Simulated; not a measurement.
# N_i (void) in SrO (Fm-3m), charge +1, part 2 of 2

Aim: the structure, spin and electronic states of N_i (void) in SrO (Fm-3m) with charge +1. The model is a cell of 54 host atoms with 1 N put in.

Plane-wave PAW DFT, r2SCAN; relaxation and single points of a defect supercell at fixed charge in a uniform background.

So far: Set-up; Relaxation, r2SCAN.

**2. Relaxation, r2SCAN (continued)**

Level of this step: plane-wave PAW DFT, r2SCAN; relaxation of all atoms of a defect supercell at fixed charge in a uniform background; PAW set soft_1.

Relaxation path:

```tsv
step	energy less that of the first step (eV)	largest force component (eV/Å)
1	0.0000	2.0419
2	-1.5811	1.2447
3	-2.4074	1.8637
4	-3.2469	2.3459
5	-3.8846	2.2519
6	-3.9429	4.9024
7	-4.4980	1.0586
8	-4.7026	0.5755
9	-4.8703	0.3904
10	-4.9836	0.3167
11	-5.0545	0.1873
12	-5.0575	0.2230
13	-5.0579	0.1130
14	-5.0654	0.0563
15	-5.0682	0.0095
16	-5.0682	0.0093
17	-5.0406	1.1243
18	-5.0683	0.0164
```

Relaxation step 17 was tried and not accepted.

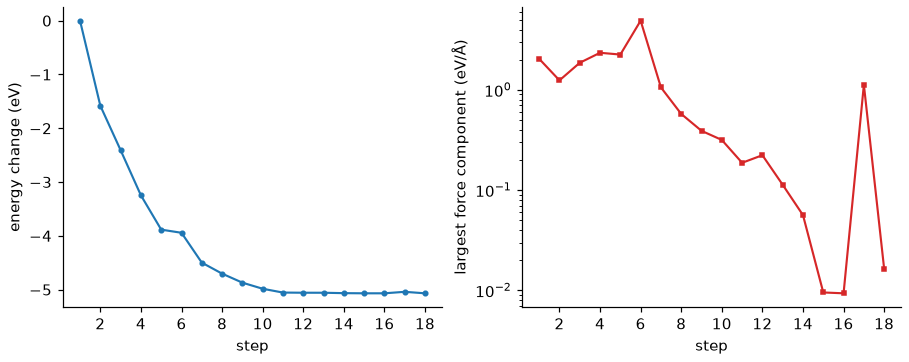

Energy and largest force along the relaxation.

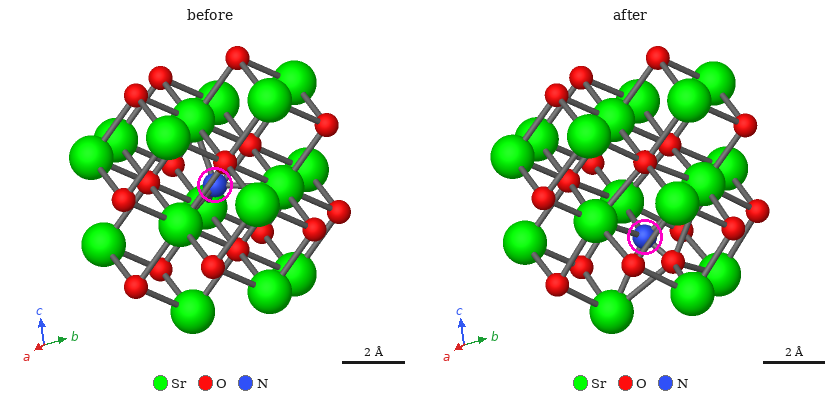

Before and after: the atoms that start within 5 Å of the centre. N55, which moves most, is ringed if it is among them.

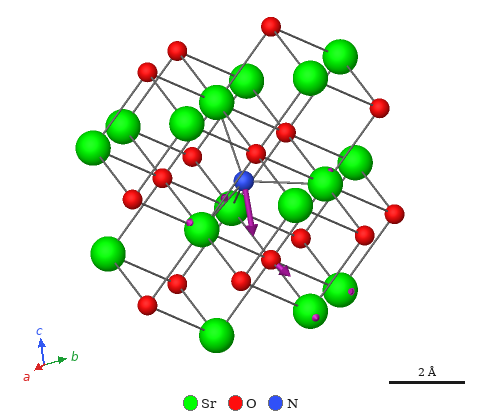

Displacements in the relaxation from the typed sites near the centre, scaled, the mean shift taken out; the longest in the cell stands for 1.75 Å.

The atoms that moved most (Å, from the sites as typed, ahead of the random displacement, the mean shift of all atoms taken out):

```tsv
atom	dx	dy	dz	length
N55	-1.238	-0.896	0.848	1.748
O30	-0.031	-0.442	0.482	0.654
Sr5	0.024	0.021	-0.297	0.298
Sr23	0.024	0.271	-0.020	0.273
Sr27	0.027	0.049	0.246	0.252
Sr9	0.026	-0.220	-0.048	0.227
Sr11	0.116	0.021	-0.021	0.119
O2	0.023	0.021	-0.095	0.100
```

The largest force component ends at 0.0164 eV/Å, within the tolerance of 0.02 eV/Å. The energy fell by 5.07 eV, counted from the randomly displaced start.

Neighbours of N55 at the end:

```tsv
atom	distance (Å)
O30	1.248
Sr5	2.463
Sr23	2.493
Sr11	2.703
Sr21	2.758
O20	3.122
Sr9	3.218
Sr27	3.286
```

Among the atoms that came to bonding distance: O30–N55 1.25 Å (from 2.23).

**3. Single point on the relaxed structure**

The relaxed structure is kept and the sampling changed to a 2×2×2 shifted mesh. This run also reports how far each state near the gap is spread, and the spin density at the nuclei.

The sampling is now a 2×2×2 shifted mesh.

The input, qp1_M2.point/input.yaml:

```yaml
crystal:
  checkpoint: "../qp1_M2.relax.run"
  host: checkpoint
total_charge: 1
basis:
  ecutwfc: 500
  xc_grid: 2
hamiltonian:
  xc: r2scan
  pseudopotentials: { kind: paw, paw: { folder: soft_1 } }
kpoints:
  mp_grid: { grid: [2, 2, 2], shift: [0.5, 0.5, 0.5] }
magnetization:
  spin_polarized: true
  initial_magnetization: 2
  spin_locking: { lock_magnetization: hard }
scf:
  occupations: { method: fermi_dirac, width: 0.01 }
  max_iter: 80
output:
  forces: true
  eigenvalues: true
  charged_corrections:
    epsilon: 3.86
    static_epsilon: 21.43
    defect_position: [0.25, 0.25, 0.916667]
  eigenstates: { localisation: true }
  populations: true
  efg: {}
checkpoint:
  read: "../qp1_M2.relax.run"
  write: "../qp1_M2.point.run"
  compress: false
  write_wavefunctions: false
  write_every: 100000
```

On the command line:

```
> dft run input.yaml --threads 4 --pin off --max-ram 15073MiB --backend cpu --events-out ev --progress --plain --runs-dir out
```

Numbers of over 12 decimals in the logs are rounded to 6 here.

Output:

```text
[...]
crystal.checkpoint: the structure is that of <dir>, a `relax` run, at its step 18: its result, under r2scan at a charge of 1 e; 55 atoms read, 0 with a starting moment; crystal.structure_sha256 for this input is
Sr: output.efg is read without spin–orbit coupling, which moves field gradients at and beside such atoms by some per cent and up to a factor of two; PAW files take it under magnetization.noncollinear and magnetization.spin_orbit
[...]
Crystal: 55 atoms, lattice volume = 927.516 Å³
Basis set: ecut = 500 eV, 23505 PW (Γ), exchange–correlation on 160×160×160 points (8 copies of the dense FFT grid, shifted against one another)
Bands: 274, of which v1, the nominal top of the filled ones, is band 218 counted from 1 (217 counted from 0)
Symmetry: 1 space group operations
[...]
k-points: 4 of 8 (time reversal used)
[...]
Stability of the state it starts from, as read at its close in the collinear treatment: not read, because the mixer in use, unlike msr1, does not test its closes by its own steps (another_mixer); its run was given moments
Starting moments: Σ|m| = 2 μB on 55 of 55 sites; this step starts from the density that it was given
[...]
SCF iter   1: F=—  HF=-111821.005797 eV  |F-HF|=—  |Δ(HF+E_count)|=         —  Δρ=2.99e-4 (↑2.42e-4 ↓2.99e-4)  dr2=2.80e-3  dr2_τ=3.72e-5  dr2_m=3.67e-5  M=2.000 μB ∫|m|=2.130 μB  β_m=1.20  ethr=3.00e-7  ⟨swp⟩=9.5  Hψ=21650  notcnv=0  defer=93
eigensolver tolerance schedule calibrated: the retry pair's looser diagonalisation under-reported the residual by θ = 0.53 (0.13/decade); [...]
[...]
SCF iter   2: F=—  HF=-111821.005283 eV  |F-HF|=—  |Δ(HF+E_count)|=   5.14e-4  Δρ=1.12e-4 (↑1.10e-4 ↓1.12e-4)  dr2=4.22e-4  dr2_τ=9.57e-6  dr2_m=8.55e-7  M=2.000 μB ∫|m|=2.131 μB  β_m=1.20  ethr=3.00e-7  ⟨swp⟩=2.0  Hψ=3391  notcnv=0  defer=52  κ⁻¹=1.0e0(r=1)
[...]
SCF iter   8: F=-111821.006992 eV  HF=-111821.006992 eV  |F-HF|=4.02e-9  |Δ(HF+E_count)|=   1.75e-8  Δρ=9.27e-7 (↑9.27e-7 ↓8.67e-7)  dr2=1.94e-8  dr2_τ=4.09e-10  dr2_m=6.28e-10  M=2.000 μB ∫|m|=2.132 μB  ethr=1.30e-11  ⟨swp⟩=17.1  Hψ=11565  notcnv=0
SCF 1 converged in 8 iterations: F = -111821.006992 eV  dr2 = 1.94e-8
[...]
this state was not tested for a lower state beside it, because the mixer in use, unlike msr1, does not test its closes by its own steps (another_mixer; see scf.mixing.algorithm and scf.lower_state_search)
SCF converged after 8 iterations
Magnetization: 2.0000 μB (219.0000 up, 217.0000 down)
Absolute magnetization: 2.1308 μB (∫|ρ↑−ρ↓|, with the PAW one-centre terms)
[...]
Per-site moments (μB) at R_I (Å): [(-0.000246471, 1.057683), (0.016229, 0.981301), (-5.409160806274255e-5, 1.063380), [... 52 left out ...]
Free energy (F): -111821.006992 eV
[...]
Internal energy: -111821.006992 eV  (E = F + TS)
E sigma→0 (E₀):  -111821.006992 eV
Fermi energy:    8.415090 (↑ 9.646394, ↓ 8.412495) eV
[...]
--- Forces (eV/Å), atoms counted from 1 ---
  atom   1  Sr    -0.00011181     0.00004906     0.00189207
  atom   2  O     -0.00110407    -0.00593436    -0.00882069
  [... 2 atoms left out ...]
  atom   5  Sr     0.00033176     0.00983454     0.03229267
  [... 2 atoms left out ...]
  atom   8  O      0.00499753    -0.00254117    -0.00751877
  [... 2 atoms left out ...]
  atom  11  Sr    -0.01260129    -0.00074630     0.00468227
  [... 8 atoms left out ...]
  atom  20  O     -0.00144787     0.00541762    -0.00558261
  [... 2 atoms left out ...]
  atom  23  Sr     0.00011429    -0.03341798    -0.00877000
  atom  24  O     -0.00553361    -0.00137907    -0.00580996
  [... 1 atom left out ...]
  atom  26  O      0.00390055     0.00537118     0.00095963
  [... 3 atoms left out ...]
  atom  30  O      0.00305887    -0.00355141     0.01096868
  [... 24 atoms left out ...]
  atom  55  N     -0.00673594     0.01551039    -0.01376657
  max |Σ_I F_I| component: 1.08e-2 eV/Å
--- PAW observables at the nuclei: V_zz in 10²¹ V/m², potentials from the cell's mean, atoms counted from 1 ---
  atom   1  Sr V_zz =    -0.216444   η = 0.3327   by run symmetry: allowed
            electrostatic potential = -5511.467805 V   contact ρ = 414135.741947 e/Å³   contact ρ_s (e/Å³): all electrons -0.011516, valence -0.010946
  [... 6 lines on atoms farther from the defect left out ...]
  atom   5  Sr V_zz =    -2.604879   η = 0.6327   by run symmetry: allowed
[...]
atom   8  O  V_zz =    +0.422470   η = 0.6400   by run symmetry: allowed
[...]
atom  11  Sr V_zz =    +4.603201   η = 0.1742   by run symmetry: allowed
[...]
atom  20  O  V_zz =    +0.467783   η = 0.3886   by run symmetry: allowed
[...]
atom  23  Sr V_zz =    +1.960318   η = 0.7424   by run symmetry: allowed
[...]
atom  24  O  V_zz =    +0.466597   η = 0.5337   by run symmetry: allowed
[...]
atom  26  O  V_zz =    +0.415314   η = 0.5336   by run symmetry: allowed
[...]
atom  30  O  V_zz =   +11.819771   η = 0.1651   by run symmetry: allowed
[...]
atom  55  N  V_zz =    +4.351967   η = 0.2757   by run symmetry: allowed
[...]
--- Charged-cell corrections in eV (Makov–Payne, q = +1.000 e, ε = 3.860 of the electrons, 21.430 with the ions) ---
[...]
E_corr1          = +0.552417  (monopole, q²α_M/2εL)
  F Makov-Payne    = n/a  (the rows are of the electrons' constant alone; dft place-levels tells what screens the charge)
[...]
--- Band table (eV; the first three rows and the last of 8) ---
[...]
[... further k-points left out ...]
--- Löwdin populations: 55 sites ---
  site symbol       q [e]    m [muB]
     0     Sr      8.3318    -0.0003
     1      O      7.3760     0.0163
  [... 2 atoms left out ...]
     4     Sr      8.3155     0.0046
  [... 2 atoms left out ...]
     7      O      7.3650     0.0169
  [... 2 atoms left out ...]
    10     Sr      8.3157    -0.0007
  [... 8 atoms left out ...]
    19      O      7.3704     0.0013
  [... 2 atoms left out ...]
    22     Sr      8.3157     0.0049
    23      O      7.3650     0.0162
  [... 1 atom left out ...]
    25      O      7.3661     0.0142
  [... 3 atoms left out ...]
    29      O      6.4236     0.5578
  [... 24 atoms left out ...]
    54      N      5.3550     1.2778
  spilling = 0.017773 (of n_electrons = 436.000000)
```

The job ended after 4.2 min (4 threads of Arm Neoverse V2, shared host; peak memory 6.5 GiB; 15 min of CPU time).

The column dr2 measures how far the density is from self-consistency, as an energy; F and HF (Harris–Foulkes) agree once it is small.

Under r2SCAN at a 2×2×2 shifted mesh the largest force component on this structure is 0.03 eV/Å.

States next to the filling edge at the first k-point, on the run's own zero (eigenstates.tsv). The participation number counts the atoms that a state is spread over, of 55; bands count from 0.

```tsv
spin	band	energy (eV)	occupation	participation	largest share on	share
down	211	7.499	1.00	20.5	O6	0.07
down	212	7.510	1.00	19.8	O10	0.08
down	213	7.513	1.00	20.2	O22	0.08
down	214	7.523	1.00	15.8	O34	0.11
down	215	7.589	1.00	20.2	O6	0.07
down	216	7.593	1.00	19.3	O6	0.07
down	217	9.229	0.00	2.9	N55	0.53
down	218	9.682	0.00	2.6	N55	0.55
down	219	11.909	0.00	49.1	Sr21	0.03
down	220	11.972	0.00	45.4	Sr13	0.03
down	221	11.986	0.00	49.7	Sr49	0.03
up	213	7.494	1.00	20.0	O6	0.08
up	214	7.508	1.00	20.7	O32	0.08
up	215	7.509	1.00	21.0	O4	0.08
up	216	7.521	1.00	17.3	O34	0.10
up	217	7.586	1.00	20.4	O6	0.07
up	218	7.589	1.00	19.2	O44	0.08
up	219	11.901	0.00	49.3	Sr21	0.03
up	220	11.949	0.00	46.0	Sr13	0.03
up	221	11.970	0.00	49.7	Sr49	0.03
up	222	12.356	0.00	50.0	Sr23	0.03
up	223	12.486	0.00	47.9	Sr45	0.03
```

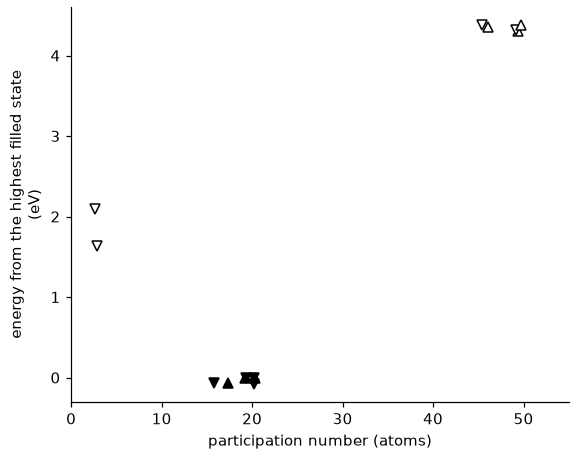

States next to the filling edge at the first k-point: energy against spread. Filled marks are occupied, open marks empty; triangles up and down are the spins.

Under r2SCAN at the first k-point of a 2×2×2 shifted mesh, the highest filled state is spin down, spread over 19 of 55 atoms, and the lowest empty one, 1.64 eV above it, is spin down, spread over 3 of 55 atoms.

Valence electrons by atom (Löwdin), nearest atoms first, with the excess over far atoms of the same element, which can also hold differences between inequivalent host sites (the log counts sites from 0):

```tsv
atom	distance from the centre (Å)	electrons	excess
N55	1.75	5.355	-
O8	2.24	7.365	-0.008
O26	2.25	7.366	-0.007
Sr1	2.27	8.332	0.004
O20	2.27	7.370	-0.003
Sr11	2.28	8.316	-0.012
Sr23	2.38	8.316	-0.012
Sr5	2.39	8.316	-0.012
```

The largest moments in the atoms' spheres: N55 0.53, O30 0.34, O8 0.02, O24 0.02, O2 0.02, O38 0.02 μB.

Contact couplings A = (2/3) μ0 ge μB gN μN ρs / (2S h), for each element's most abundant magnetic isotope:

```tsv
atom	isotope	distance from the centre (Å)	contact spin density (e/Å³)	A (MHz)
O30	17O	2.81	0.698	-31.4
N55	14N	1.75	1.01	24.3
Sr23	87Sr	2.38	0.449	-6.5
Sr5	87Sr	2.39	0.402	-5.8
Sr27	87Sr	4.48	0.227	-3.3
Sr9	87Sr	4.46	0.205	-2.9
Sr21	87Sr	4.32	-0.138	2.0
O38	17O	4.34	0.0398	-1.8
O2	17O	4.35	0.0396	-1.8
O8	17O	2.24	0.0343	-1.5
```

From the caveats of place-levels on the r2SCAN run of this state at a 2×2×2 shifted mesh, each cut to its opening words:

- charge +1 (2 μB): its displacements don't fall off away from the defect: farther atoms stand 0.037 Å off the host's places
- charge +1 (2 μB): flagged: stability check not made

**4. Outcome**

```json
{
  "charge": "+1",
  "total moment": "2.00 μB, locked in the input",
  "energy gained in the first finished relaxation of this state as set up": "5.07 eV, from the start as set up",
  "largest displacement from the places given at the start": "1.75 Å",
  "neighbours of N55": "O 1.25, Sr 2.46, Sr 2.49, Sr 2.70, Sr 2.76, O 3.12 Å",
  "correction by place-levels, image charge and alignment (r2SCAN)": "0.24 eV",
  "highest filled state at the first k-point": "spin down, spread over 19 of 55 atoms",
  "lowest empty state at the first k-point": "1.64 eV above it, spin down, spread over 3 of 55 atoms",
  "largest contact hyperfine coupling": "-31 MHz (17O, O30)"
}
```

**Reading.** At charge +1 the cell relaxes by 5.07 eV from its start (a figure that depends in part on that start) in its first finished relaxation; after the last one (r2SCAN) atoms stand up to 1.75 Å from the places given at the start; at the first k-point the highest filled state is spread over 19 of 55 atoms and the lowest empty one lies 1.64 eV above it. place-levels (r2SCAN) holds charge +1 at 2 μB (lowest) and 0 μB (1.42 eV over the lowest), and puts (+1/0) at 1.24 eV above the valence top, with a gap of 3.80 eV. The energy fell by 5.068 eV from the randomly displaced start; against the sites as typed, N55 ends farthest off, by 1.75 Å, once the mean shift is taken out. N55 ends 1.75 Å from where it was put, so the defect's name tells the start alone. Against a neutral run at the same places, place-levels reads the difference in charge as narrow (1.00 Å where it is widest against the cell, wide from 1.55 Å); the carrier so read can be that of either run. Keep in mind: r2SCAN makes the gap too small and tends to spread out bound carriers.

[Logs are printed without paths, hosts, clocks, repeated set-up lines and the standing remarks that a program may print on its own settings, such as how far it seeks lower states.]

[Hosts, paths, dates, database ids (printed as entryN), source tags and the programs' standing remarks are cut or masked in the printed files.]

[A defect's name tells the site on which it was built; relaxed atoms can leave that site.]

[For some hosts the program warned that the k-mesh of the response run may be too coarse for force constants and the static dielectric constant; such warnings are not shown here.]
